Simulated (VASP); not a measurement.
# Electron bands of BN by PBEsol and TB-mBJ

BN in the hexagonal space group P6₃/mmc, with a = 2.506 Å and c = 6.884 Å. The same cell and path were run with PBEsol and TB-mBJ in VASP. Each set has its zero at its own valence-band top.

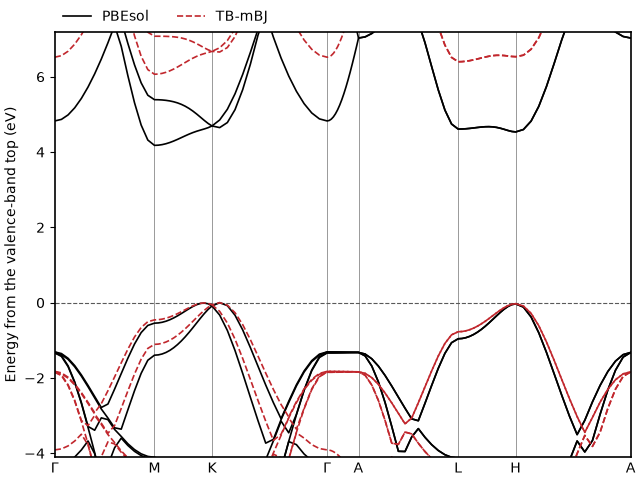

```
functional  gap on the path (eV)  smallest vertical gap (eV)                                    valence top  conduction bottom
    PBEsol                  4.18                        4.57  between K and Γ (about 7 % of the way from K)                  M
    TB-mBJ                  6.07                        6.52  between K and Γ (about 7 % of the way from K)                  M
```

TB-mBJ gives the widest gap on this path, 6.07 eV, and PBEsol the narrowest, 4.18 eV: 1.89 eV apart. Both band edges stay at the same points.

Unless a measurement is named, the values are calculated.

Measured cost of the runs behind these results (VASP, SCF and bands, BN, 4 atoms, k-mesh 9×9×3, cutoff 520 eV), all on 4 MPI ranks of AMD EPYC 7R43 (Zen 3), shared host:

| level | wall time |
| --- | --- |
| PBEsol | 17 s |
| TB-mBJ | 59 s |
